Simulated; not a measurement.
# Charge state 0 of C_O in SiO2 (P3_121), part 2 of 2

Wanted: the geometry of C_O at charge 0 in SiO2 (P3_121), and the states that it brings. We take a cell of 72 host atoms with 1 O taken out and 1 C put in.

Plane-wave PAW DFT, r2SCAN; relaxation and single points of a defect supercell.

So far: The structure; Geometry, r2SCAN.

## 2. Geometry, r2SCAN (continued)

Level of this step: plane-wave PAW DFT, r2SCAN; relaxation of all atoms of a defect supercell; PAW set soft_1.

Step by step:

```csv
step,energy less that of the first step (eV),largest force component (eV/Å)
1,0.0000,8.4743
2,-2.5317,4.2649
3,-3.9396,0.6195
4,-4.0702,0.5823
5,-4.1247,0.1418
6,-4.1268,0.0108
7,-4.1268,0.0107
```

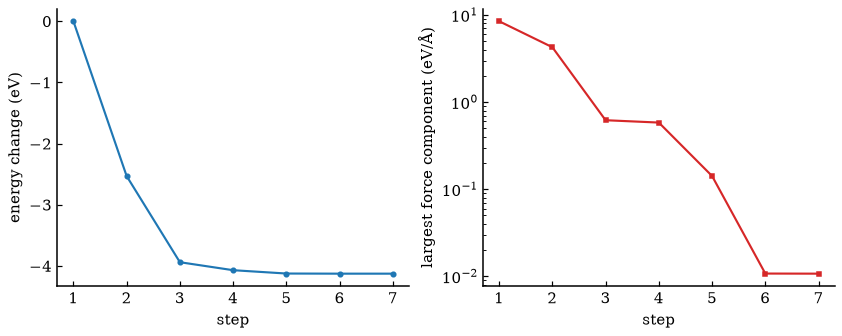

Energy and largest force along the relaxation.

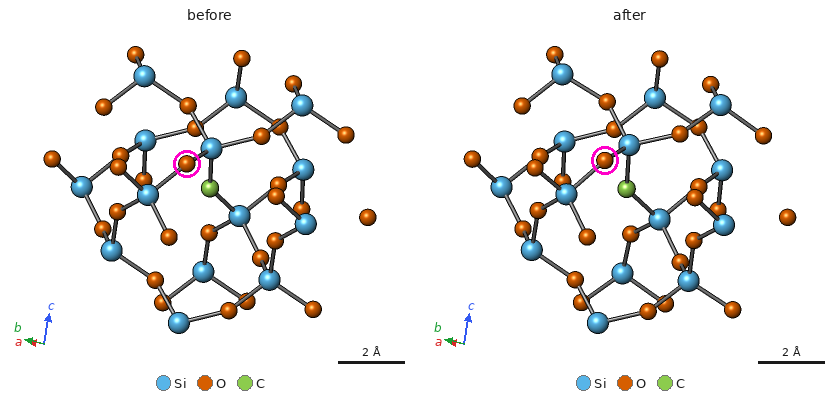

Before and after: the atoms that start within 5 Å of the centre. O34, which moves most, is ringed if it is among them. Bonds to atoms that aren't drawn are left out.

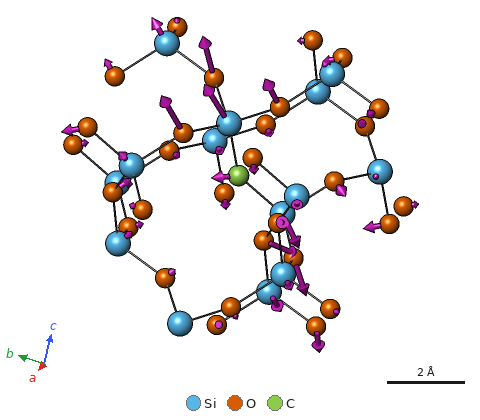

Displacements in the relaxation from the typed sites near the centre, exaggerated, the mean shift taken out; the longest in the cell stands for 0.21 Å. Bonds to atoms that aren't drawn are left out.

The atoms that moved most (Å, from the sites as typed, ahead of the random displacement, the mean shift of all atoms taken out):

```csv
atom,dx,dy,dz,length
O34,-0.143,0.118,0.098,0.210
Si30,-0.128,0.123,0.099,0.203
O35,-0.131,0.082,0.124,0.198
O9,0.092,-0.140,-0.011,0.168
O4,0.063,-0.077,-0.111,0.149
O15,-0.103,0.079,0.072,0.148
Si10,0.052,-0.080,-0.089,0.130
O40,0.103,-0.021,-0.062,0.122
```

The largest force component ends at 0.0107 eV/Å, within the tolerance of 0.02 eV/Å. The energy fell by 4.13 eV, counted from the randomly displaced start.

Neighbours of C14 at the end:

```csv
atom,distance (Å)
Si10,1.791
Si30,1.795
O16,2.725
O34,2.776
O35,2.777
O15,2.789
O9,2.792
O4,2.810
```

## 3. Levels and charges at this geometry

The relaxed structure is kept and the sampling changed to a 2×2×2 shifted mesh. This run also reports how far each state near the gap is spread, and the spin density at the nuclei.

The sampling is now a 2×2×2 shifted mesh.

Contents of q0_M2.point/input.yaml:

```yaml
crystal:
  checkpoint: "../q0_M2.relax.run"
  host: checkpoint
basis:
  ecutwfc: 500
  xc_grid: 2
hamiltonian:
  xc: r2scan
  pseudopotentials: { kind: paw, paw: { folder: soft_1 } }
kpoints:
  mp_grid: { grid: [2, 2, 2], shift: [0.5, 0.5, 0.5] }
magnetization:
  spin_polarized: true
  initial_magnetization: 2
  spin_locking: { lock_magnetization: hard }
scf:
  occupations: { method: fermi_dirac, width: 0.01 }
  max_iter: 100
output:
  forces: true
  eigenvalues: true
  charged_corrections:
    epsilon: [2.49, 2.49, 2.52]
    static_epsilon: [4.64, 4.64, 4.86]
    defect_position: [0.293394, 0.427913, 0.558959]
  eigenstates: { localisation: true }
  populations: true
  efg: {}
  band_densities: [{ bands: [v1, v1] }, { bands: [c1, c1] }]
  write_density: true
  write_potential: true
  volumetric_format: npy
checkpoint:
  read: "../q0_M2.relax.run"
  write: "../q0_M2.point.run"
  compress: false
  write_wavefunctions: false
  write_every: 100000
```

Started as:

```sh
$ dft run input.yaml --threads 4 --pin off --max-ram 15073MiB --backend cpu --events-out ev --progress --plain --runs-dir out
```

Numbers of over 12 decimals in the logs are rounded to 6 here.

What it wrote:

```text
[...]
crystal.checkpoint: the structure is that of <dir>, a `relax` run, at its step 7: its result, under r2scan at a charge of 0 e; 72 atoms read, 0 with a starting moment; crystal.structure_sha256 for this input is
[...]
Crystal: 72 atoms, lattice volume = 908.797 Å³
Basis set: ecut = 500 eV, 23025 PW (Γ), exchange–correlation on 144×144×160 points (8 copies of the dense FFT grid, shifted against one another)
Bands: 264, of which v1, the nominal top of the filled ones, is band 191 counted from 1 (190 counted from 0)
Symmetry: 1 space group operations
[...]
k-points: 4 of 8 (time reversal used)
[...]
Stability of the state it starts from, as read at its close in the collinear treatment: not read, because the mixer in use, unlike msr1, does not test its closes by its own steps (another_mixer); its run was given moments
Starting moments: Σ|m| = 2 μB on 72 of 72 sites; this step starts from the density that it was given
[...]
SCF iter   5: F=-42399.874411 eV  HF=-42399.874411 eV  |F-HF|=6.90e-9  |Δ(HF+E_count)|=   2.64e-8  Δρ=9.51e-7 (↑9.46e-7 ↓9.51e-7)  dr2=2.83e-8  dr2_τ=2.16e-10  dr2_m=1.65e-10  M=2.000 μB ∫|m|=2.087 μB  ethr=2.62e-11  ⟨swp⟩=12.4  Hψ=14187  notcnv=0
SCF 1 converged in 5 iterations: F = -42399.874411 eV  dr2 = 2.83e-8
[...]
this state was not tested for a lower state beside it, because the mixer in use, unlike msr1, does not test its closes by its own steps (another_mixer; see scf.mixing.algorithm and scf.lower_state_search)
SCF converged after 5 iterations
Magnetization: 2.0000 μB (192.0000 up, 190.0000 down)
Absolute magnetization: 2.0896 μB (∫|ρ↑−ρ↓|, with the PAW one-centre terms)
[...]
Per-site moments (μB) at R_I (Å): [(2.0457021088449312e-6, 0.665372), (-7.811480495354012e-5, 0.664051), (7.083475242582028e-6, 0.663950), [... 69 left out ...]
Free energy (F): -42399.874411 eV
[...]
Internal energy: -42399.874411 eV  (E = F + TS)
E sigma→0 (E₀):  -42399.874411 eV
Fermi energy:    4.858340 (↑ 6.220334, ↓ 4.279949) eV
[...]
--- Forces (eV/Å), atoms counted from 1 ---
  atom   1  Si     0.00160210    -0.00081914    -0.00168991
  atom   2  Si    -0.00805968    -0.00226567    -0.00264243
  [... 1 atom left out ...]
  atom   4  O      0.00680744     0.00190018     0.00541727
  [... 4 atoms left out ...]
  atom   9  O     -0.00470008     0.00093839    -0.00247001
  atom  10  Si     0.00951834    -0.01197482    -0.00048189
  [... 3 atoms left out ...]
  atom  14  C      0.00186078    -0.00085400     0.00019344
  atom  15  O     -0.00725708     0.00160176     0.00280559
  atom  16  O     -0.00313354    -0.00111321    -0.00009763
  [... 9 atoms left out ...]
  atom  26  O      0.00628140     0.00211916    -0.00055016
  [... 3 atoms left out ...]
  atom  30  Si    -0.00028077    -0.01182741    -0.00065252
  [... 3 atoms left out ...]
  atom  34  O     -0.00367569     0.00740976    -0.00715267
  atom  35  O      0.00534968     0.00166409    -0.00214834
  [... 37 atoms left out ...]
  max |Σ_I F_I| component: 2.32e-3 eV/Å
--- PAW observables at the nuclei: V_zz in 10²¹ V/m², potentials from the cell's mean, atoms counted from 1 ---
  [... 6 lines on atoms farther from the defect left out ...]
  atom   4  O  V_zz =    +8.656593   η = 0.2803   by run symmetry: allowed
            electrostatic potential = -619.298030 V   contact ρ = 2152.649090 e/Å³   contact ρ_s (e/Å³): all electrons +0.037775, valence +0.088309
  [... 8 lines on atoms farther from the defect left out ...]
  atom   9  O  V_zz =    +8.631732   η = 0.2235   by run symmetry: allowed
[...]
atom  10  Si V_zz =    -2.734723   η = 0.1271   by run symmetry: allowed
[...]
atom  14  C  V_zz =    -4.174790   η = 0.0303   by run symmetry: allowed
[...]
atom  15  O  V_zz =    +8.769688   η = 0.1964   by run symmetry: allowed
[...]
atom  16  O  V_zz =    +8.496088   η = 0.2051   by run symmetry: allowed
[...]
atom  26  O  V_zz =    +9.050676   η = 0.2211   by run symmetry: allowed
[...]
atom  30  Si V_zz =    -2.320691   η = 0.4480   by run symmetry: allowed
[...]
atom  34  O  V_zz =    +8.435215   η = 0.2541   by run symmetry: allowed
[...]
atom  35  O  V_zz =    +8.483194   η = 0.2393   by run symmetry: allowed
[...]
--- Band table (eV; the first three rows and the last of 8) ---
[...]
[... further k-points left out ...]
--- Löwdin populations: 72 sites ---
  site symbol       q [e]    m [muB]
     0     Si      2.1981     0.0000
     1     Si      2.2010    -0.0016
  [... 1 atom left out ...]
     3      O      6.7830     0.0264
  [... 4 atoms left out ...]
     8      O      6.7886     0.0100
     9     Si      2.3519    -0.0035
  [... 3 atoms left out ...]
    13      C      4.5447     1.8302
    14      O      6.7808     0.0349
    15      O      6.7823     0.0318
  [... 9 atoms left out ...]
    25      O      6.7913     0.0067
  [... 3 atoms left out ...]
    29     Si      2.3499    -0.0027
  [... 3 atoms left out ...]
    33      O      6.7843     0.0187
    34      O      6.7871     0.0206
  [... 37 atoms left out ...]
  spilling = 0.013634 (of n_electrons = 382.000000)
--- Band densities, each state counted as filled ---
  window                                       electrons  max residual (eV)  cut levels
  bands: [v1, v1]                    1.000000 + 1.000000             3.1e-4           0
  bands: [c1, c1]                    1.000000 + 1.000000             2.4e-4           0
```

It took 3.8 min on 4 threads of Arm Neoverse V1, shared host; peak memory 6.1 GiB; 15 min of CPU time.

In the SCF lines HF is the Harris–Foulkes energy and dr2 the Hartree energy of the density residual, in eV; the loop may stop once dr2 is under the threshold and the program's other checks hold. Hψ counts applications of the Hamiltonian.

Under r2SCAN at a 2×2×2 shifted mesh the largest force component on this structure is 0.01 eV/Å.

From eigenstates.tsv, first k-point; energies on the run's zero. The participation number counts the atoms that a state is spread over, of 72; bands count from 0.

```csv
spin,band,energy (eV),occupation,participation,largest share on,share
down,184,1.860,1.00,28.8,O59,0.07
down,185,1.894,1.00,25.8,O5,0.09
down,186,1.920,1.00,31.5,O68,0.06
down,187,1.951,1.00,39.4,O16,0.04
down,188,1.966,1.00,38.7,O63,0.04
down,189,2.183,1.00,10.6,C14,0.24
down,190,6.377,0.00,2.1,C14,0.68
down,191,6.522,0.00,2.1,C14,0.68
down,192,9.550,0.00,65.9,O72,0.02
down,193,10.219,0.00,51.5,O62,0.03
down,194,10.320,0.00,48.6,O5,0.04
up,186,1.910,1.00,36.3,O6,0.05
up,187,1.936,1.00,41.4,O62,0.05
up,188,1.948,1.00,41.7,O63,0.05
up,189,1.985,1.00,40.6,O9,0.05
up,190,3.070,1.00,2.1,C14,0.68
up,191,3.339,1.00,2.0,C14,0.71
up,192,9.522,0.00,66.2,O72,0.02
up,193,10.207,0.00,52.5,O62,0.03
up,194,10.280,0.00,49.5,O5,0.04
up,195,10.441,0.00,61.1,O59,0.03
up,196,10.938,0.00,58.4,O22,0.03
```

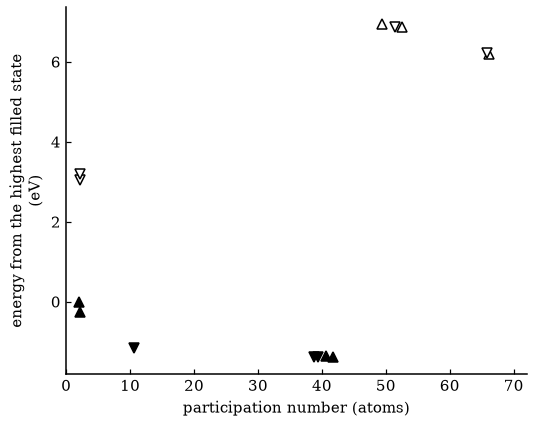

States next to the filling edge at the first k-point: energy against spread. Filled marks are occupied, open marks empty; triangles up and down are the spins.

Under r2SCAN at the first k-point of a 2×2×2 shifted mesh, the highest filled state is spin up, spread over 2 of 72 atoms, and the lowest empty one, 3.04 eV above it, is spin down, spread over 2 of 72 atoms.

Valence electrons by atom (Löwdin), nearest atoms first, with the excess over far atoms of the same element, which can also hold differences between inequivalent host sites (the log counts sites from 0):

```csv
atom,distance from the centre (Å),electrons,excess
C14,0.08,4.545,-
Si10,1.73,2.352,0.153
Si30,1.81,2.350,0.151
O16,2.65,6.782,-0.009
O15,2.76,6.781,-0.011
O9,2.77,6.789,-0.003
O4,2.77,6.783,-0.008
O35,2.79,6.787,-0.004
```

The largest moments in the atoms' spheres: C14 0.89, O15 0.03, O16 0.03, O4 0.02, O35 0.02, O34 0.02 μB.

Isotropic hyperfine couplings from the contact spin densities (Fermi contact term with core polarisation, no dipolar part), the largest:

```csv
atom,isotope,distance from the centre (Å),contact spin density (e/Å³),A (MHz)
C14,13C,0.08,1.75,145.6
Si10,29Si,1.73,-0.544,35.8
Si30,29Si,1.81,-0.488,32.1
O16,17O,2.65,0.318,-14.3
O15,17O,2.76,0.190,-8.5
O35,17O,2.79,0.123,-5.5
O26,17O,3.29,0.0842,-3.8
Si12,29Si,4.11,0.0520,-3.4
O9,17O,2.77,0.0503,-2.3
O45,17O,3.32,0.0479,-2.1
```

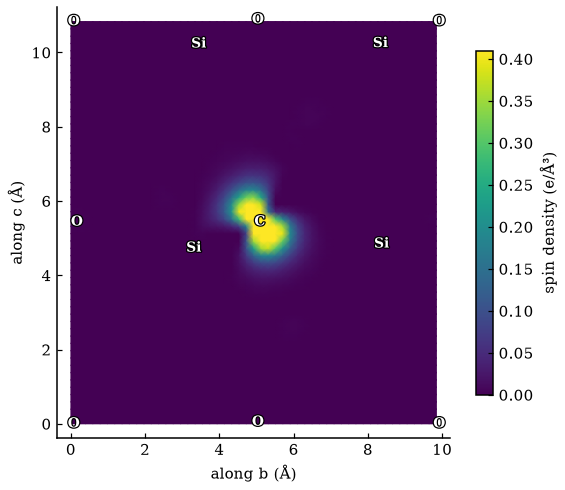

Spin density in the bc plane at fractional x = 0.293, through the centre, with atoms of Si and O and C within 0.45 Å of it.

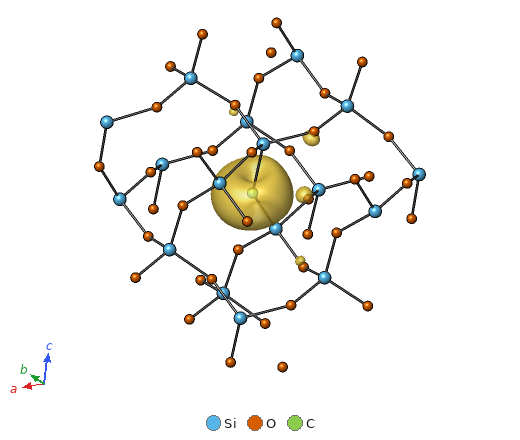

Surface of spin density = 0.064 e/Å³, which holds about 70 % of the integral of its size. Atoms within 5.5 Å of the centre are drawn. Bonds to atoms that aren't drawn are left out.

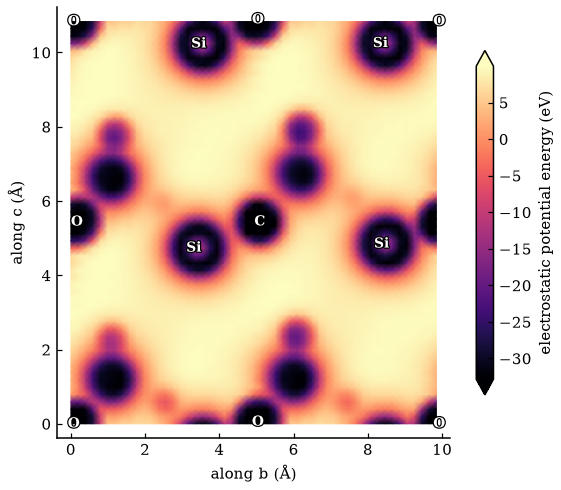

Electrostatic potential energy in the bc plane at fractional x = 0.293, through the centre, with atoms of Si and O and C within 0.45 Å of it. With pseudopotentials it is smooth inside the atoms' cores, unlike the true potential.

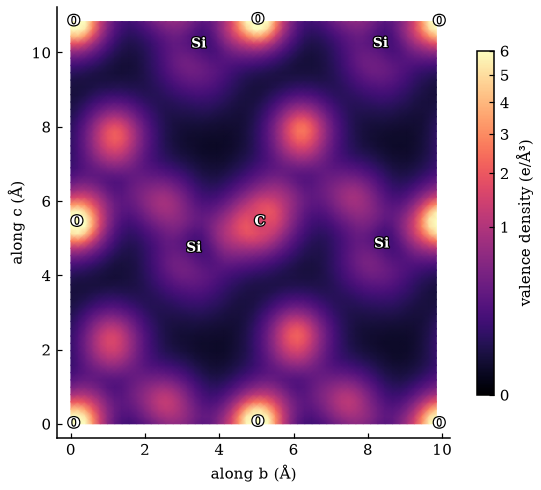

Valence density in the bc plane at fractional x = 0.293, through the centre, with atoms of Si and O and C within 0.45 Å of it. It is the smooth field of the valence electrons, not physical close to the nuclei. The colour scale is stretched toward low values.

From the caveats of place-levels on the r2SCAN run of this state at a 2×2×2 shifted mesh, each cut to its opening words:

- charge 0 (2 μB): its displacements don't fall off away from the defect: farther atoms stand 0.027 Å off the host's places
- charge 0 (2 μB): flagged: stability check not made

## 4. Summary of results

```json
{"charge": "0", "total moment": "2.00 μB, locked in the input", "energy gained in the first finished relaxation of this state as set up": "4.13 eV, from the randomly displaced start", "largest displacement from the ideal sites": "0.21 Å", "neighbours of C14": "Si 1.79, Si 1.80, O 2.73, O 2.78, O 2.78, O 2.79, O 2.79, O 2.81 Å", "move of C14 off its site": "0.08 Å", "highest filled state at the first k-point": "spin up, spread over 2 of 72 atoms", "lowest empty state at the first k-point": "3.04 eV above it, spin down, spread over 2 of 72 atoms", "largest contact hyperfine coupling": "146 MHz (13C, C14)"}
```

**Reading.** At charge 0 the cell relaxes by 4.13 eV from its start (a figure that depends in part on that start) in its first finished relaxation; after the last one (r2SCAN) atoms stand up to 0.21 Å from the ideal sites; at the first k-point the highest filled state is spread over 2 of 72 atoms and the lowest empty one lies 3.04 eV above it. place-levels (r2SCAN) holds charge 0 at 2 μB (lowest) and 0 μB (1.24 eV over the lowest), and puts (+1/0) at 0.66 eV and (0/−1) at 4.21 eV above the valence top, with a gap of 6.60 eV. The energy fell by 4.127 eV from the randomly displaced start; against the sites as typed, O34 ends farthest off, by 0.21 Å, once the mean shift is taken out. Keep in mind: r2SCAN makes the gap too small and tends to spread out bound carriers.

[Logs are printed without paths, hosts, clocks, repeated set-up lines and the standing remarks that a program may print on its own settings, such as how far it seeks lower states.]

[Hosts, paths, dates, database ids (printed as entryN), source tags and the programs' standing remarks are cut or masked in the printed files.]

[A defect's name tells the site on which it was built; relaxed atoms can leave that site.]

[For some hosts the program warned that the k-mesh of the response run may be too coarse for force constants and the static dielectric constant; such warnings are not shown here.]
